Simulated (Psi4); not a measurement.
# C6H5Cl (chlorobenzene): B3LYP/6-31G(d) (spherical functions)

Aim: the vertical singlet–triplet gap of C6H5Cl (chlorobenzene) at B3LYP/6-31G* (spherical functions), from 2 runs. 

The results are computed with Psi4 1.11.

3 further runs of the same task are left out: 3 set aside as unsound or not needed.

**The experiment to reproduce.**

From NIST CCCBDB, for the gas: dipole moment 1.69 D.

The results are compared with them further down.

**1. The structure to begin with**

C6H5Cl: 12 atoms, total charge 0, spin state singlet. SMILES: `Clc1ccccc1`. The coordinates come from a PBE0-D4/def2-TZVP relaxation.

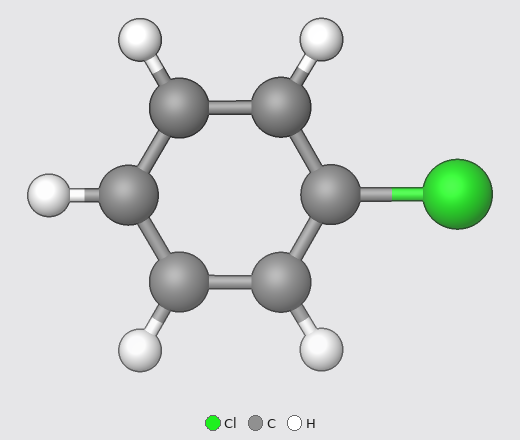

The structure, seen from a chosen angle (chlorine green, carbon grey, hydrogen white).

**2. Energy and gradient at B3LYP/6-31G(d) (spherical functions)**

Contents of input.json:

```json
{
  "schema_name": "qcschema_input",
  "schema_version": 1,
  "molecule": {
    "schema_name": "qcschema_molecule",
    "schema_version": 2,
    "symbols": ["Cl", "C", "C", "C", "C", "C", "C", "H", "H", "H", "H", "H"],
    "geometry": [-0.18740414, -5.73274876, -0.53687119, -0.08118263, -2.48194739, -0.23247411, -1.65883939, -1.29918671, 1.49078604, -1.56329483, 1.30827629, 1.72475303, 0.08879823, 2.7144215, 0.25428155, 1.65521111, 1.501463, -1.46157088, 1.58020788, -1.10475279, -1.71594691, -2.94132092, -2.41478653, 2.62921375, -2.7937711, 2.24159313, 3.07010575, 0.15541108, 4.75177303, 0.4450494, 2.95160103, 2.58644925, -2.61795098, 2.79452699, -2.07053512, -3.04937546],
    "molecular_charge": 0,
    "molecular_multiplicity": 1,
    "fix_symmetry": "c1",
    "fix_com": true,
    "fix_orientation": true
  },
  "driver": "gradient",
  "model": {
    "method": "b3lyp",
    "basis": "6-31G*"
  },
  "keywords": {
    "puream": true,
    "e_convergence": 1e-09,
    "d_convergence": 1e-08,
    "scf_type": "pk",
    "dft_radial_points": 99,
    "dft_spherical_points": 590
  }
}
```

On the command line:

```console
$ psi4 --qcschema input.json -n 1 --memory 1600MB
```

stdout:

```text
[...]
  Running in c1 symmetry.
[...]
  Nuclear repulsion =  317.291790612167006
[...]
  Multiplicity = 1
[...]
  Nalpha       = 29
  Nbeta        = 29
[...]
    Number of basis functions: 112
[...]
   @RKS iter   1:  -691.50081231610795    5.76679e-02   6.71500e-03 DIIS/ADIIS
[...]
   @RKS iter  12:  -691.83576214964000   -1.13687e-12   4.49059e-09 DIIS
[...]
  @RKS Final Energy:  -691.83576214964000
   => Energetics <=
    Nuclear Repulsion Energy =            317.2917906121670057
    One-Electron Energy =               -1576.1962511471870130
    Two-Electron Energy =                 617.7356589633676549
    DFT Exchange-Correlation Energy =     -50.6669605779876520
    Empirical Dispersion Energy =           0.0000000000000000
    VV10 Nonlocal Energy =                  0.0000000000000000
    Total Energy =                       -691.8357621496400043
[...]
 Multipole Moments:
 ------------------------------------------------------------------------------------
     Multipole            Electronic (a.u.)      Nuclear  (a.u.)        Total (a.u.)
 ------------------------------------------------------------------------------------
 L = 1.  Multiply by 2.5417464519 to convert [e a0] to [Debye]
 Dipole X            :          2.9171208           -2.8940211            0.0230997
 Dipole Y            :         89.2397845          -88.5325918            0.7071928
 Dipole Z            :          8.3570035           -8.2907955            0.0662080
 Magnitude           :                                                    0.7106608
[...]
  -Total Gradient:
     Atom            X                  Y                   Z
    ------   -----------------  -----------------  -----------------
       1        0.000490434238     0.014965949921     0.001402952738
       2       -0.000109932429    -0.003292504362    -0.000312312026
       3        0.005013639885     0.003467149668    -0.004558618394
       4        0.004562725605    -0.003641443373    -0.005014760755
       5       -0.000246562393    -0.007394185042    -0.000683174996
       6       -0.004806845746    -0.004202962744     0.004270455783
       7       -0.004803748487     0.002883389139     0.005155998092
       8        0.001237894171     0.000756342482    -0.001141436755
       9        0.001226692941    -0.000952646216    -0.001344027466
      10       -0.000067933802    -0.002083368526    -0.000197536786
      11       -0.001300231144    -0.001108129635     0.001153901849
      12       -0.001195946909     0.000608052807     0.001269088133
[...]
```

Wall time 32 s (1 thread of Intel Xeon 6975P-C (Granite Rapids), shared host); peak memory 0.67 GiB.

**3. The triplet, same level**

input.json: that of step 2 with these lines changed.

```diff
@@ -9,3 +9,3 @@
     "molecular_charge": 0,
-    "molecular_multiplicity": 1,
+    "molecular_multiplicity": 3,
     "fix_symmetry": "c1",
@@ -20,2 +20,3 @@
   "keywords": {
+    "reference": "uks",
     "puream": true,
@@ -25,3 +26,5 @@
     "dft_radial_points": 99,
-    "dft_spherical_points": 590
+    "dft_spherical_points": 590,
+    "maxiter": 100,
+    "scf_properties": ["WIBERG_LOWDIN_INDICES", "MULLIKEN_CHARGES", "QUADRUPOLE"]
   }
```

On the command line:

```console
$ psi4 --qcschema input.json -n 1 --memory 1600MB
```

stdout:

```text
[...]
  Running in c1 symmetry.
[...]
  Nuclear repulsion =  317.291790612167006
[...]
  Multiplicity = 3
[...]
  Nalpha       = 30
  Nbeta        = 28
[...]
    Number of basis functions: 112
[...]
   @UKS iter   1:  -691.05614274845948    5.02337e-01   8.64594e-03 DIIS/ADIIS
[...]
   @UKS iter  23:  -691.66911069211938   -3.63798e-12   5.08997e-09 DIIS
[...]
   @S^2 Observed:                2.049779682E+00
[...]
  @UKS Final Energy:  -691.66911069211938
   => Energetics <=
    Nuclear Repulsion Energy =            317.2917906121670057
    One-Electron Energy =               -1575.9830306796873174
    Two-Electron Energy =                 617.7289842948712248
    DFT Exchange-Correlation Energy =     -50.7068549194703166
    Empirical Dispersion Energy =           0.0000000000000000
    VV10 Nonlocal Energy =                  0.0000000000000000
    Total Energy =                       -691.6691106921193750
[...]
 Multipole Moments:
 ------------------------------------------------------------------------------------
     Multipole            Electronic (a.u.)      Nuclear  (a.u.)        Total (a.u.)
 ------------------------------------------------------------------------------------
 L = 1.  Multiply by 2.5417464519 to convert [e a0] to [Debye]
 Dipole X            :          2.9160831           -2.8940211            0.0220620
 Dipole Y            :         89.2082269          -88.5325918            0.6756352
 Dipole Z            :          8.3540495           -8.2907955            0.0632540
 Magnitude           :                                                    0.6789482
 L = 2.  Multiply by 1.3450342976 to convert [e a0^2] to [Debye ang]
 Quadrupole XX       :       -130.3539626           96.2804255          -34.0735371
 Quadrupole XY       :        -29.2574756           29.4421159            0.1846404
[...]
  -Total Gradient:
     Atom            X                  Y                   Z
    ------   -----------------  -----------------  -----------------
       1        0.000442462939     0.013478216007     0.001262919006
       2       -0.000087184440    -0.002093093159    -0.000180658533
       3        0.006552458110     0.101479738977     0.006280938320
       4       -0.000009550839    -0.102638206329    -0.012953680417
       5       -0.000189347879    -0.006109454543    -0.000578540617
       6       -0.006721852943    -0.103028063794    -0.006305425559
       7        0.000092199185     0.101110653559     0.012679253486
       8        0.000393606394     0.001210529250    -0.000241639458
       9        0.000339207273    -0.001433405615    -0.000519036219
      10       -0.000053678689    -0.001653201361    -0.000157396037
      11       -0.000439474383    -0.001483994616     0.000250070231
      12       -0.000318665260     0.001165729260     0.000463706782
[...]
```

Wall time 71 s (1 thread of Intel Xeon 6975P-C (Granite Rapids), shared host); peak memory 0.68 GiB.

**4. Outcome**

At B3LYP/6-31G* (spherical functions):

| quantity | value |
| --- | --- |
| singlet: total energy | -691.83576 Eh |
| singlet: dipole moment | 1.81 D |
| singlet: HOMO energy | -6.67 eV |
| singlet: LUMO energy | -0.26 eV |
| singlet: HOMO–LUMO gap | 6.41 eV |
| singlet: largest force on an atom | 0.773 eV/Å |
| triplet: total energy | -691.66911 Eh |
| triplet: dipole moment | 1.73 D |
| triplet: HOMO energy (highest over α and β) | -2.64 eV |
| triplet: ⟨S²⟩ | 2.050 |
| triplet: largest force on an atom | 5.320 eV/Å |
| vertical energy of the triplet above the singlet | 4.535 eV |

In words: At this shape the triplet lies 4.53 eV (105 kcal/mol) above the singlet. The largest force (singlet) is 0.77 eV/Å: the shape isn't a stationary point for this species at this level. At B3LYP/6-31G*: The measured dipole moment is 1.69 D (NIST CCCBDB); the computed value is 0.12 D (7 %) too high. Mulliken charges (triplet) run from -0.14 on C4 to +0.15 on H8; they depend strongly on the basis.
